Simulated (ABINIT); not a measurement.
# B2O3 (Cmc2_1): G0W0 with ABINIT, start to end

Aim: the G0W0 gap of B2O3 (Cmc2_1) on LDA, step by step.

Method: LDA and many-body steps on it, plane waves, in ABINIT 10.8.3.

### Step 1. Starting point

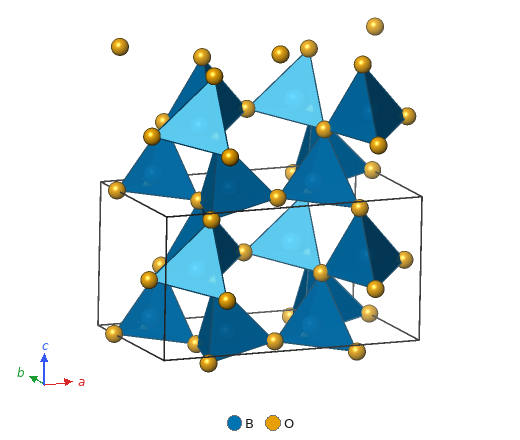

The starting structure, seen slightly off an axis (boron blue, oxygen orange). 1×1×2 cells are drawn. This picture shows the conventional cell, with its axes. Bonds to atoms that aren't drawn are left out. Some periodic images of atoms are drawn too.

The cell and positions are those that the Materials Project relaxed with its own functionals (PBE, PBE+U or r2SCAN), kept fixed.

### Step 2. Ground state

This step: ABINIT 10.8.3; DFT, LDA, plane waves, norm-conserving pseudopotentials.

The ground-state density comes first.

Input file run.abi:

```
acell 3*1.0 Angstrom
rprim 
  3.908652957500 -2.309224812200 0.000000000000
  3.908652957500 2.309224812200 0.000000000000
  0.000000000000 0.000000000000 4.133428500000
ntypat 2
znucl 5 8
natom 10
typat 1 1 1 1 2 2 2 2 2 2
xred 
  0.324448730000 0.005559930000 0.432205470000
  0.675551270000 0.994440070000 0.932205470000
  0.005559930000 0.324448730000 0.932205470000
  0.994440070000 0.675551270000 0.432205470000
  0.245118930000 0.754881070000 0.499814370000
  0.754881070000 0.245118930000 0.999814370000
  0.660523020000 0.921122190000 0.581586350000
  0.339476980000 0.078877810000 0.081586350000
  0.921122190000 0.660523020000 0.081586350000
  0.078877810000 0.339476980000 0.581586350000
pp_dirpath "pseudos"
pseudos "B.upf, O.upf"
ecut 36
ngkpt 6 6 6
nshiftk 1
shiftk 0 0 0
kptopt 1
chksymbreak 0
nband 33
occopt 1
tolvrs 1e-10
nstep 60
prtwf 0
optforces 0
optstress 0
indata_prefix "in"
outdata_prefix "out"
tmpdata_prefix "tmp"
```

Command:

```bash
$ OMP_NUM_THREADS=1 mpirun -n 8 abinit run.abi > log
```

Numbers of over 12 decimals in the logs are rounded to 6 here.

The program printed:

```text
.Version 10.8.3 of ABINIT. v10.8.2 released Aug 2026.

 Symmetries : space group Cm c 2_1 (# 36); Bravais oC (1-face-center ortho.)
================================================================================
 Values of the parameters that define the memory need of the present run
     intxc =       0    ionmov =       0      iscf =       7    lmnmax =       5
     lnmax =       5     mgfft =      48  mpssoang =       3    mqgrid =    3001
     natom =      10  nloc_mem =       1    nspden =       1   nspinor =       1
    nsppol =       1      nsym =       4    n1xccc =    2501    ntypat =       2
    occopt =       1   xclevel =       1
-    mband =          33        mffmem =           1         mkmem =           7
       mpw =        5220          nfft =      103680          nkpt =          52
================================================================================
  Rough estimation (10% accuracy) of disk space for files :
================================================================================

--------------------------------------------------------------------------------
------------- Echo of variables that govern the present computation ------------
--------------------------------------------------------------------------------
 -outvars: echo values of preprocessed input variables --------
            acell      1.8897261259E+00  1.8897261259E+00  1.8897261259E+00 Bohr

      chksymbreak           0
             ecut      3.60000000E+01 Hartree
-          fftalg         312

              ixc       -1012
              kpt      0.00000000E+00  0.00000000E+00  0.00000000E+00
                       1.66666667E-01  0.00000000E+00  0.00000000E+00
                       3.33333333E-01  0.00000000E+00  0.00000000E+00
                       5.00000000E-01  0.00000000E+00  0.00000000E+00
                       1.66666667E-01  1.66666667E-01  0.00000000E+00
                       3.33333333E-01  1.66666667E-01  0.00000000E+00
                       5.00000000E-01  1.66666667E-01  0.00000000E+00
                      -3.33333333E-01  1.66666667E-01  0.00000000E+00
                      -1.66666667E-01  1.66666667E-01  0.00000000E+00
   [... 39 further rows ...]
                       3.33333333E-01  3.33333333E-01  5.00000000E-01
                       5.00000000E-01  3.33333333E-01  5.00000000E-01
                       outvar_i_n : Printing only first  50 k-points.
         kptrlatt        6    0    0      0    6    0      0    0    6
          kptrlen      4.68662870E+01
P           mkmem           7
            natom          10
            nband          33
            ngfft          48      48      45
             nkpt          52
            nstep          60
             nsym           4
           ntypat           2
              occ      2.000000  2.000000  2.000000  2.000000  2.000000  2.000000
                       2.000000  2.000000  2.000000  2.000000  2.000000  2.000000
                       2.000000  2.000000  2.000000  2.000000  2.000000  2.000000
                       2.000000  2.000000  2.000000  2.000000  2.000000  2.000000
                       0.000000  0.000000  0.000000  0.000000  0.000000  0.000000
[...]
optforces           0
        optstress           0
            prtwf           0
            rprim      3.9086529575E+00 -2.3092248122E+00  0.0000000000E+00
[...]
spgroup          36

           tolvrs      1.00000000E-10

             xred      3.2444873000E-01  5.5599300000E-03  4.3220547000E-01
[...]
znucl        5.00000    8.00000

================================================================================

 chkinp: Checking input parameters for consistency.

================================================================================
== DATASET  1 ==================================================================
-   mpi_nproc: 8, omp_nthreads: 1 (-1 if OMP is not activated)

--- !DatasetInfo
iteration_state: {dtset: 1, }
dimensions: {natom: 10, nkpt: 52, mband: 33, nsppol: 1, nspinor: 1, nspden: 1, mpw: 5220, }
cutoff_energies: {ecut:  36.0, pawecutdg:  -1.0, }
electrons: {nelect:   4.80000000E+01, charge:   0.00000000E+00, occopt:   1.00000000E+00, tsmear:   1.00000000E-02, }

 Real(R)+Recip(G) space primitive vectors, cartesian coordinates (Bohr,Bohr^-1):
 R(1)=  7.3862836 -4.3638025  0.0000000  G(1)=  0.0676930 -0.1145790  0.0000000
 R(2)=  7.3862836  4.3638025  0.0000000  G(2)=  0.0676930  0.1145790  0.0000000
 R(3)=  0.0000000  0.0000000  7.8110478  G(3)=  0.0000000  0.0000000  0.1280238
 Unit cell volume ucvol=  5.0353580E+02 bohr^3
 Angles (23,13,12)=  9.00000000E+01  9.00000000E+01  6.11490279E+01 degrees

 getcut: wavevector=  0.0000  0.0000  0.0000  ngfft=  48  48  45
         ecut(hartree)=     36.000   => boxcut(ratio)=   2.07192

--- Pseudopotential description ------------------------------------------------
- B Generated using ONCVPSP code by D. R. Hamann
-  5.00000   3.00000  180309                  znucl, zion, pspdat
12 -1012 1 -1 1498                            pspcod,pspxc,lmax,lloc,mmax
     nproj     2     2     0
  pspatm : epsatm=    3.19369156
         --- l  ekb(1:nproj) -->
[...]
pspatm: atomic psp has been read  and splines computed

- O Generated using ONCVPSP code by D. R. Hamann
-  8.00000   6.00000  201201                  znucl, zion, pspdat
12 -1012 2 -1 926                             pspcod,pspxc,lmax,lloc,mmax
     nproj     2     2     1
  pspatm : epsatm=    6.27558587
         --- l  ekb(1:nproj) -->
[...]
2   -1.033686
 pspatm: atomic psp has been read  and splines computed

   2.42055751E+03                                ecore*ucvol(ha*bohr**3)
--------------------------------------------------------------------------------

_setup2: Arith. and geom. avg. npw (full set) are    5194.921    5194.910

================================================================================

--- !BeginCycle
iteration_state: {dtset: 1, }
solver: {iscf: 7, nstep: 60, nline: 4, wfoptalg: 0, }
tolerances: {tolvrs: 1.00E-10, }

     iter   Etot(hartree)      deltaE(h)  residm     vres2
 ETOT  1  -110.96869546548    -1.110E+02 9.665E-02 6.837E+02
 ETOT  2  -111.08067289934    -1.120E-01 1.999E-02 5.198E+02
 ETOT  3  -111.31258416759    -2.319E-01 9.511E-03 7.012E+00
 ETOT  4  -111.31447830163    -1.894E-03 5.284E-03 9.852E-01
 ETOT  5  -111.31477742217    -2.991E-04 1.344E-03 7.458E-02
 ETOT  6  -111.31479200591    -1.458E-05 1.305E-03 4.170E-04
 ETOT  7  -111.31479204614    -4.023E-08 8.517E-04 8.073E-05
 ETOT  8  -111.31479205550    -9.358E-09 7.458E-04 8.252E-06
 ETOT  9  -111.31479205677    -1.272E-09 4.494E-04 7.712E-08
 ETOT 10  -111.31479205678    -1.086E-11 3.808E-04 2.284E-09
 ETOT 11  -111.31479205678    -8.527E-14 3.057E-04 7.737E-11

 At SCF step   11       vres2   =  7.74E-11 < tolvrs=  1.00E-10 =>converged.

--- !ResultsGS
iteration_state: {dtset: 1, }
comment   : Summary of ground state results
lattice_vectors:
- [  7.3862836,  -4.3638025,   0.0000000, ]
- [  7.3862836,   4.3638025,   0.0000000, ]
- [  0.0000000,   0.0000000,   7.8110478, ]
lattice_lengths: [   8.57904,    8.57904,    7.81105, ]
lattice_angles: [ 90.000,  90.000,  61.149, ] # degrees, (23, 13, 12)
lattice_volume:   5.0353580E+02
convergence: {deltae: -8.527E-14, res2:  7.737E-11, residm:  3.057E-04, diffor:  0.000E+00, }
etotal    :  -1.11314792E+02
entropy   :   0.00000000E+00
fermie    :   1.05660548E-01
cartesian_stress_tensor: null
pressure_GPa: null
xred      :
- [  3.2445E-01,   5.5599E-03,   4.3221E-01,  B]
- [  6.7555E-01,   9.9444E-01,   9.3221E-01,  B]
- [  5.5599E-03,   3.2445E-01,   9.3221E-01,  B]
- [  9.9444E-01,   6.7555E-01,   4.3221E-01,  B]
- [  2.4512E-01,   7.5488E-01,   4.9981E-01,  O]
- [  7.5488E-01,   2.4512E-01,   9.9981E-01,  O]
- [  6.6052E-01,   9.2112E-01,   5.8159E-01,  O]
- [  3.3948E-01,   7.8878E-02,   8.1586E-02,  O]
- [  9.2112E-01,   6.6052E-01,   8.1586E-02,  O]
- [  7.8878E-02,   3.3948E-01,   5.8159E-01,  O]
cartesian_forces: null
force_length_stats: {min: null, max: null, mean: null, }

 Integrated electronic density in atomic spheres:
 ------------------------------------------------
 Atom  Sphere_radius  Integrated_density
[...]
================================================================================

 ----iterations are completed or convergence reached----

 Mean square residual over all n,k,spin=   17.622E-07; max=  30.572E-05
 reduced coordinates (array xred) for   10 atoms
[...]
0.754881070000      0.245118930000      0.999814370000
       0.660523020000      0.921122190000      0.581586350000
       0.339476980000      0.078877810000      0.081586350000
       0.921122190000      0.660523020000      0.081586350000
       0.078877810000      0.339476980000      0.581586350000
 rms dE/dt=  0.0000E+00; max dE/dt=  0.0000E+00; dE/dt below (all hartree)
    1       0.000000000000      0.000000000000      0.000000000000
    2       0.000000000000      0.000000000000      0.000000000000
    3       0.000000000000      0.000000000000      0.000000000000
    4       0.000000000000      0.000000000000      0.000000000000
    5       0.000000000000      0.000000000000      0.000000000000
    6       0.000000000000      0.000000000000      0.000000000000
    7       0.000000000000      0.000000000000      0.000000000000
    8       0.000000000000      0.000000000000      0.000000000000
    9       0.000000000000      0.000000000000      0.000000000000
   10       0.000000000000      0.000000000000      0.000000000000

 cartesian coordinates (angstrom) at end:
[...]
6      3.908653    -1.177155     4.132661
    7      6.182102     0.601782     2.403946
    8      1.635204    -0.601782     0.337231
    9      6.182102    -0.601782     0.337231
   10      1.635204     0.601782     2.403946
 length scales=  1.889726125908  1.889726125908  1.889726125908 bohr
              =  1.000000000000  1.000000000000  1.000000000000 angstroms
 prteigrs : about to open file out_EIG
 Fermi (or HOMO) energy (hartree) =   0.10566   Average Vxc (hartree)=  -0.43146
 Eigenvalues (hartree) for nkpt=  52  k points:
 kpt#   1, nband= 33, wtk=  0.00463, kpt=  0.0000  0.0000  0.0000 (reduced coord)
  -0.69597   -0.58491   -0.58039   -0.57191   -0.53952   -0.53546   -0.26114   -0.24631
  -0.23927   -0.18659   -0.16681   -0.14537   -0.10812   -0.10397   -0.07291   -0.04546
   0.03750    0.03837    0.04877    0.05233    0.05254    0.08144    0.09392    0.09495
   0.41562    0.43497    0.45461    0.48510    0.49308    0.53790    0.55290    0.56659
   0.58490
 prteigrs : prtvol=0 or 1, do not print more k-points.

--- !EnergyTerms
iteration_state     : {dtset: 1, }
comment             : Components of total free energy in Hartree
kinetic             :  7.62327728460441E+01
hartree             :  3.01282435242574E+01
xc                  : -2.99979851016497E+01
Ewald energy        : -8.09640400273485E+01
psp_core            :  4.80712096805228E+00
local_psp           : -9.46279446035477E+01
non_local_psp       : -1.68929596625887E+01
total_energy        : -1.11314792056781E+02
total_energy_eV     : -3.02902980154812E+03
band_energy         : -9.22899104379073E+00

== END DATASET(S) ==============================================================
================================================================================

 -outvars: echo values of variables after computation  --------
           etotal     -1.1131479206E+02
            nband          33
             nkpt          52
          spgroup          36
 [... the other variables as echoed above ...]

 Calculation completed.
```

It took 54 s on 8 MPI ranks of Arm Neoverse V1, shared host; peak memory 0.75 GiB.

This step gave:

- total energy: -3029.0298 eV
- gap: 8.434 eV
- k of the valence top: -0.1667, 0.1667, 0.3333
- k of the conduction bottom: 0, 0, 0
- least direct gap: 8.726 eV

The gap is indirect, with the least direct gap 0.29 eV higher.

(Continued in part 2 of 3.)

[Paths, hosts, dates, memory and timing lines, banners, echoed tables and standing remarks are left out of the program output.]

[Logs are printed without paths, hosts, clocks, repeated set-up lines and the standing remarks that a program may print on its own settings, such as how far it seeks lower states.]

[Runs of the session that timed out or met a known fault of the program may be left out.]

[Hosts, paths, dates, database ids (printed as entryN), source tags and the programs' standing remarks are cut or masked in the printed files.]

[G0W0 gaps are taken among the corrected bands and points alone; a level outside them can change the order at an edge.]

[Where the unnamed code stands beside ABINIT at settings called matched, ABINIT's density can come from a denser mesh and the files from another edition; pairs whose starting gaps differed by over 0.03 eV were left out, so agreement reads better than it is.]
